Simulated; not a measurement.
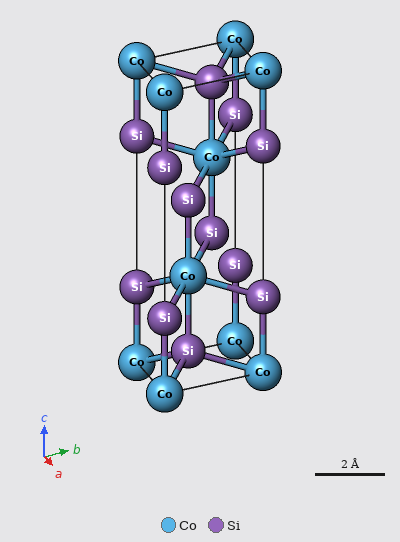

**Figure 1.** The structure as given in the input (ball-and-stick view of the cell 3 times as large as that of the calculation, set on its symmetry axes, seen slightly off an axis). Near neighbours in the crystal (not all of them lie inside the picture): Co has 8 Si at 2.26 to 2.36 Å; Si has 4 Co at 2.26 to 2.36 Å.

Geometry relaxation, with input and output: CoSi$_{2}$ (part 1 of 3)

- system: CoSi$_{2}$ (R-3m, 3 atoms in the cell)
- method: DFT, PBE, plane waves, PAW, no spin polarisation

The structure derives from a Materials Project entry.

Input:
```yaml
crystal:
  lattice:
    - [3.8679403874, 0.0, 0.0]
    - [-1.9339701937, 3.3497346358, 0.0]
    - [-1.9339701937, 1.1165782119, 3.0194891569]
  atoms:
    - { symbol: Co, position: [0.0, 0.0, 0.0] }
    - { symbol: Si, position: [0.75, 0.25, 0.25] }
    - { symbol: Si, position: [0.25, 0.75, 0.75] }
basis:
  ecutwfc: "300 eV"
kpoints:
  mp_grid: { grid: [9, 9, 11] }
hamiltonian:
  xc: pbe
scf:
  occupations: { method: gaussian, width: 0.1 }
  eigensolver: { kind: davidson }
  mixing: { algorithm: broyden, beta: 0.7, ndim: 16 }
output:
  forces: true
  eigenvalues: true
  stress: true
relax:
  adjacent_minimum: "off"
  f_tol: 0.01
  max_steps: 50
  cell: { fix: [a, b, gamma], stress_tol: 0.1 }
```

Run on 4 threads of Intel Xeon @ 2.50GHz (Skylake/Cascade Lake), 12 GiB of memory available, shared host.

Run as:
```bash
dft run input.yaml --threads 4 --pin off --max-ram 8192MiB --backend cpu --events-out ev --progress --plain --runs-dir out
```

What the program printed:
```
Warning: basis.ecutwfc = 300 eV is below the records' recommended 420 eV, and the density's cutoff is lower with it unless basis.ecutrho_ratio is high enough to keep the records' density cutoff: compare with a run at a higher cutoff
Warning: crystal.symmetry: narrowed to the stabiliser of the k-point mesh — unitary ops 12 → 4; excluded 8 operations that carry a point of the 9×9×11 mesh (shift [0, 0, 0]) off the mesh (the run samples exactly the mesh kpoints.mp_grid names, as under crystal.symmetry.detect: false, and its converged state has the mesh's symmetry, not the crystal's; ε∞, the Born charges and the force constants of a linear response (`dielectric:` by the response, `phonons.method: dfpt`) are averaged over those of the crystal's operations that the state keeps within a tolerance, where `mesh_tensors`, `unaveraged_element` or `gamma_mean_max_change_ev_ang2` stands beside them; a row that `dielectric.field_direction` solves alone is averaged likewise, with nothing beside; a Γ-centred mesh of equal divisions is mapped onto itself by every operation and keeps the whole group, as does a half-shifted one under kpoints.further_shifts: images)
The last accepted step is kept in [file] (removed where the run ends without a failure and the disk answers)
Engine: dft, x86_64-unknown-linux-gnu
Pseudopotentials: kind: paw
Pseudopotential: Co, paw, valence charge 17, recommended cutoff 420 eV (normal), Co.paw
Pseudopotential: Si, paw, valence charge 4, recommended cutoff 420 eV (normal), Si.paw
Functional definition: PBE
  parameter kappa = 0.804
  parameter beta = 0.06672455060314922
  exchange = pbe_x(kappa = kappa, mu = beta*pi^2/3)
  correlation = pbe_c(beta = beta)
Crystal: 3 atoms, lattice volume = 39.122 Å³
Basis set: ecut = 300 eV, 471 PW (Γ), exchange–correlation on 48×48×48 points (8 copies of the dense FFT grid, shifted against one another)
Bands: 17, of which v1, the nominal top of the filled ones, is band 13 counted from 1 (12 counted from 0)
Symmetry: 4 space group operations
k-points: 250 of 891
Non-local potential: Co, projectors of the file, l = 0: 3, l = 1: 2, l = 2: 3, l = 3: 1
Non-local potential: Si, projectors of the file, l = 0: 2, l = 1: 2, l = 2: 2
PAW form: soft (Blöchl's): semilocal exchange-correlation on the pseudo side does not see the compensation charge
PAW one-centre angular grid: Co, 590 points (default); XC on 64 Gauss nodes
PAW one-centre angular grid: Si, 110 points (default); XC on 64 Gauss nodes
Initial density: superposition of atomic densities (neutral atoms: chi_scale 0, normalization atom), corrected by the library's trained network
Initial wavefunctions: pseudopotential atomic-orbital guess
Functional: x = pbe(κ = 0.804, μ = 0.2195149727645171), c = pbe(β = 0.06672455060314922)
SCF iter   1: F=—  HF=-6398.480447 eV  |F-HF|=—  |Δ(HF+E_count)|=         —  Δρ=1.50e-2  dr2=4.14e-2  ethr=1.77e-3  ⟨swp⟩=5.9  Hψ=18427  notcnv=0
preconditioner: auto → none  [metal: Δε(μ)=0.012 eV  Ē_g=8.020 eV  σ=0.100 eV  W_gap=0.07  n_scr=14 (ndim 16)  ℏωp=24.5 eV  f_vac=0.004  D(μ)=1.22/eV (n_scr^D=14)  sad-step TF]
SCF iter   2: F=—  HF=-6398.673407 eV  |F-HF|=—  |Δ(HF+E_count)|=   1.93e-1  Δρ=9.44e-2  dr2=2.39e0  ethr=1.66e-4  ⟨swp⟩=4.3  Hψ=14491  notcnv=0  defer=12  κ⁻¹=1.0e0(r=1)
SCF iter   3: F=—  HF=-6398.543933 eV  |F-HF|=—  |Δ(HF+E_count)|=   1.29e-1  Δρ=5.93e-2  dr2=9.69e-1  ethr=1.66e-4  ⟨swp⟩=3.3  Hψ=10125  notcnv=0  κ⁻¹=2.2e-4(r=2)
SCF iter   4: F=—  HF=-6398.478914 eV  |F-HF|=—  |Δ(HF+E_count)|=   6.50e-2  Δρ=2.77e-2  dr2=2.08e-1  ethr=1.66e-4  ⟨swp⟩=3.1  Hψ=9879  notcnv=0  defer=4  κ⁻¹=1.1e-4(r=3)
iter 5 solved again at ethr=8.39e-6 eV; its pass at ethr=1.66e-4 eV (dr2=2.10e-3 eV) is discarded
SCF iter   5: F=—  HF=-6398.460468 eV  |F-HF|=—  |Δ(HF+E_count)|=   1.84e-2  Δρ=2.91e-3  dr2=2.12e-3  ethr=8.39e-6  ⟨swp⟩=2.7  Hψ=16999  notcnv=0  defer=2  κ⁻¹=1.2e-5(r=4)
SCF iter   6: F=—  HF=-6398.460266 eV  |F-HF|=—  |Δ(HF+E_count)|=   2.01e-4  Δρ=2.41e-4  dr2=1.91e-5  ethr=8.39e-6  ⟨swp⟩=2.2  Hψ=7447  notcnv=0  κ⁻¹=3.3e-6(r=5)
SCF iter   7: F=—  HF=-6398.460277 eV  |F-HF|=—  |Δ(HF+E_count)|=   1.12e-5  Δρ=1.59e-4  dr2=7.47e-6  ethr=7.62e-8  ⟨swp⟩=4.2  Hψ=10318  notcnv=0  κ⁻¹=7.8e-8(r=6)
SCF iter   8: F=-6398.460277 eV  HF=-6398.460277 eV  |F-HF|=2.09e-8  |Δ(HF+E_count)|=   2.97e-7  Δρ=1.38e-5  dr2=3.06e-8  ethr=2.99e-8  ⟨swp⟩=2.0  Hψ=7417  notcnv=0
the search or the solves at the SCF's close seem to have found levels that the self-consistency loop had missed (the run counts 1). By its estimate they hold under 1e-12 electrons; where the run keeps them, the occupations were computed again with them
SCF 1 converged in 8 iterations: F = -6398.460277 eV  dr2 = 3.06e-8
  Residual-converged pass: ⟨swp⟩=4.0  Hψ=11515  notcnv=0  max |occ|·‖R‖ = 6.5e-6 eV (tolerance 6.7e-6 eV)  dr2=1.77e-8  dr2_onsite=5.56e-9  max |Δocc| = 3.2e-8
  greatest PAW one-centre occupation: 1.001 electrons in one spin orbital (limit 2), on the Co atom at site 0 (counted from 0), in its partial waves of l = 1
relax step   1: F+E_penalty+E_count = -6398.46027717 eV  Δ(F+E_penalty+E_count) = +0.000e0 eV  max|allowed force component| = 4.309e-1 eV/Å  Δτ_max = 0.0000 Å  P = -2.337 GPa  Ω = 39.122 Å³  fix = [a, b, gamma]  reactions: a -7.077, b -7.077 GPa; gamma +4.115 GPa/rad  (8 SCF iters, dr2 threshold 1.00e-7 eV, accepted)
Crystal: 3 atoms, lattice volume = 39.411 Å³
Basis set: ecut = 300 eV, 483 PW (Γ), exchange–correlation on 48×48×48 points (8 copies of the dense FFT grid, shifted against one another)
Initial density: handed on by an earlier stage of this run
Initial wavefunctions: those handed on with the density
iter 1 solved again at ethr=4.52e-6 eV; its pass at ethr=1.00e-1 eV (dr2=1.13e-3 eV) is discarded
SCF iter   1: F=—  HF=-6398.434019 eV  |F-HF|=—  |Δ(HF+E_count)|=         —  Δρ=1.75e-3  dr2=1.27e-3  ethr=4.52e-6  ⟨swp⟩=6.1  Hψ=26213  notcnv=0
preconditioner: auto → none  [metal: Δε(μ)=0.005 eV  Ē_g=7.964 eV  σ=0.100 eV  W_gap=0.03  n_scr=14 (ndim 16)  ℏωp=24.4 eV  f_vac=0.002  D(μ)=1.22/eV (n_scr^D=14)]
SCF iter   2: F=—  HF=-6398.435660 eV  |F-HF|=—  |Δ(HF+E_count)|=   1.64e-3  Δρ=8.67e-3  dr2=2.18e-2  ethr=4.52e-6  ⟨swp⟩=4.0  Hψ=11420  notcnv=0  κ⁻¹=1.0e0(r=1)
iter 3 solved again at ethr=1.64e-7 eV; its pass at ethr=4.52e-6 eV (dr2=4.11e-5 eV) is discarded
SCF iter   3: F=—  HF=-6398.433630 eV  |F-HF|=—  |Δ(HF+E_count)|=   2.03e-3  Δρ=2.94e-4  dr2=4.11e-5  ethr=1.64e-7  ⟨swp⟩=2.3  Hψ=18128  notcnv=0  κ⁻¹=8.9e-3(r=2)
SCF iter   4: F=—  HF=-6398.433624 eV  |F-HF|=—  |Δ(HF+E_count)|=   6.62e-6  Δρ=5.88e-4  dr2=9.83e-5  ethr=1.64e-7  ⟨swp⟩=3.0  Hψ=9510  notcnv=0  κ⁻¹=2.8e-4(r=3)
SCF iter   5: F=-6398.433615 eV  HF=-6398.433615 eV  |F-HF|=3.58e-9  |Δ(HF+E_count)|=   8.75e-6  Δρ=9.87e-6  dr2=1.87e-8  ethr=1.64e-7  ⟨swp⟩=2.0  Hψ=15361  notcnv=0
SCF 2 converged in 5 iterations: F = -6398.433615 eV  dr2 = 1.87e-8
  Residual-converged pass: ⟨swp⟩=4.0  Hψ=10495  notcnv=0  max |occ|·‖R‖ = 1.1e-5 eV (tolerance 1.2e-5 eV)  dr2=5.20e-8  dr2_onsite=1.12e-8  max |Δocc| = 7.6e-8
  greatest PAW one-centre occupation: 1.002 electrons in one spin orbital (limit 2), on the Co atom at site 0 (counted from 0), in its partial waves of l = 1
relax step   2: F+E_penalty+E_count = -6398.43361511 eV  Δ(F+E_penalty+E_count) = +2.666e-2 eV  max|allowed force component| = 2.547e-1 eV/Å  Δτ_max = 0.0070 Å  P = -4.826 GPa  Ω = 39.411 Å³  energy of the carried Pulay correction = -3.913e-2 eV  fix = [a, b, gamma]  reactions: a -7.959, b -7.959 GPa; gamma +4.637 GPa/rad  (5 SCF iters, dr2 threshold 3.00e-7 eV, accepted)
Crystal: 3 atoms, lattice volume = 39.402 Å³
iter 1 solved again at ethr=4.50e-6 eV; its pass at ethr=1.00e-1 eV (dr2=1.12e-3 eV) is discarded
SCF iter   1: F=—  HF=-6398.440825 eV  |F-HF|=—  |Δ(HF+E_count)|=         —  Δρ=1.61e-3  dr2=1.16e-3  ethr=4.50e-6  ⟨swp⟩=6.0  Hψ=23159  notcnv=0
preconditioner: auto → none  [metal: Δε(μ)=0.009 eV  Ē_g=7.968 eV  σ=0.100 eV  W_gap=0.05  n_scr=14 (ndim 16)  ℏωp=24.4 eV  f_vac=0.002  D(μ)=1.31/eV (n_scr^D=14)]
SCF iter   2: F=—  HF=-6398.440599 eV  |F-HF|=—  |Δ(HF+E_count)|=   2.26e-4  Δρ=1.88e-3  dr2=1.08e-3  ethr=4.50e-6  ⟨swp⟩=3.0  Hψ=9409  notcnv=0  κ⁻¹=1.0e0(r=1)
SCF iter   3: F=—  HF=-6398.441040 eV  |F-HF|=—  |Δ(HF+E_count)|=   4.41e-4  Δρ=4.55e-3  dr2=5.98e-3  ethr=4.33e-6  ⟨swp⟩=3.8  Hψ=9200  notcnv=0  κ⁻¹=9.4e-2(r=2)
iter 4 solved again at ethr=1.35e-8 eV; its pass at ethr=4.33e-6 eV (dr2=3.38e-6 eV) is discarded
SCF iter   4: F=—  HF=-6398.440482 eV  |F-HF|=—  |Δ(HF+E_count)|=   5.58e-4  Δρ=1.38e-4  dr2=3.57e-6  ethr=1.35e-8  ⟨swp⟩=4.3  Hψ=19812  notcnv=0  κ⁻¹=6.5e-4(r=3)
SCF iter   5: F=-6398.440482 eV  HF=-6398.440482 eV  |F-HF|=4.47e-9  |Δ(HF+E_count)|=   7.11e-7  Δρ=6.32e-6  dr2=9.78e-9  ethr=1.35e-8  ⟨swp⟩=2.0  Hψ=7393  notcnv=0
SCF 3 converged in 5 iterations: F = -6398.440482 eV  dr2 = 9.78e-9
  Residual-converged pass: ⟨swp⟩=4.0  Hψ=11014  notcnv=0  max |occ|·‖R‖ = 1.1e-5 eV (tolerance 1.2e-5 eV)  dr2=1.33e-8  dr2_onsite=2.65e-9  max |Δocc| = 2.2e-8
relax step   3: F+E_penalty+E_count = -6398.44048229 eV  Δ(F+E_penalty+E_count) = -6.867e-3 eV  max|allowed force component| = 5.417e-2 eV/Å  Δτ_max = 0.0186 Å  P = -4.897 GPa  Ω = 39.402 Å³  energy of the carried Pulay correction = -3.793e-2 eV  fix = [a, b, gamma]  reactions: a -7.281, b -7.281 GPa; gamma +4.275 GPa/rad  (5 SCF iters, dr2 threshold 3.00e-7 eV, accepted)
Crystal: 3 atoms, lattice volume = 39.358 Å³
Basis set: ecut = 300 eV, 479 PW (Γ), exchange–correlation on 48×48×48 points (8 copies of the dense FFT grid, shifted against one another)
iter 1 solved again at ethr=1.04e-6 eV; its pass at ethr=1.00e-1 eV (dr2=2.59e-4 eV) is discarded
SCF iter   1: F=—  HF=-6398.446824 eV  |F-HF|=—  |Δ(HF+E_count)|=         —  Δρ=5.22e-4  dr2=1.03e-4  ethr=1.04e-6  ⟨swp⟩=6.8  Hψ=23610  notcnv=0
preconditioner: auto → none  [metal: Δε(μ)=0.019 eV  Ē_g=7.975 eV  σ=0.100 eV  W_gap=0.11  n_scr=14 (ndim 16)  ℏωp=24.4 eV  f_vac=0.002  D(μ)=1.31/eV (n_scr^D=14)]
SCF iter   2: F=—  HF=-6398.446817 eV  |F-HF|=—  |Δ(HF+E_count)|=   7.36e-6  Δρ=8.54e-4  dr2=2.10e-4  ethr=4.12e-7  ⟨swp⟩=3.1  Hψ=9547  notcnv=0  κ⁻¹=1.0e0(r=1)
SCF iter   3: F=—  HF=-6398.446835 eV  |F-HF|=—  |Δ(HF+E_count)|=   1.77e-5  Δρ=1.17e-3  dr2=3.98e-4  ethr=4.12e-7  ⟨swp⟩=3.8  Hψ=9216  notcnv=0  κ⁻¹=6.9e-2(r=2)
iter 4 solved again at ethr=1.30e-8 eV; its pass at ethr=4.12e-7 eV (dr2=3.24e-6 eV) is discarded
SCF iter   4: F=—  HF=-6398.446797 eV  |F-HF|=—  |Δ(HF+E_count)|=   3.75e-5  Δρ=1.13e-4  dr2=3.41e-6  ethr=1.30e-8  ⟨swp⟩=2.9  Hψ=16333  notcnv=0  κ⁻¹=8.8e-4(r=3)
SCF iter   5: F=-6398.446797 eV  HF=-6398.446797 eV  |F-HF|=1.17e-9  |Δ(HF+E_count)|=   1.90e-7  Δρ=2.28e-6  dr2=2.18e-9  ethr=1.30e-8  ⟨swp⟩=2.0  Hψ=7400  notcnv=0
SCF 4 converged in 5 iterations: F = -6398.446797 eV  dr2 = 2.18e-9
  Residual-converged pass: ⟨swp⟩=4.0  Hψ=11432  notcnv=0  max |occ|·‖R‖ = 8.9e-6 eV (tolerance 9.0e-6 eV)  dr2=3.96e-9  dr2_onsite=7.33e-10  max |Δocc| = 2.6e-8
relax step   4: F+E_penalty+E_count = -6398.44679698 eV  Δ(F+E_penalty+E_count) = -6.315e-3 eV  max|allowed force component| = 4.317e-3 eV/Å  Δτ_max = 0.0061 Å  P = -4.569 GPa  Ω = 39.358 Å³  energy of the carried Pulay correction = -3.199e-2 eV  fix = [a, b, gamma]  reactions: a -6.881, b -6.881 GPa; gamma +4.042 GPa/rad  (5 SCF iters, dr2 threshold 1.83e-7 eV, accepted)
Initial wavefunctions: pseudopotential atomic-orbital guess (no wavefunctions were taken with the density)
iter 1 solved again at ethr=1.95e-6 eV; its pass at ethr=1.00e-1 eV (dr2=4.88e-4 eV) is discarded
```
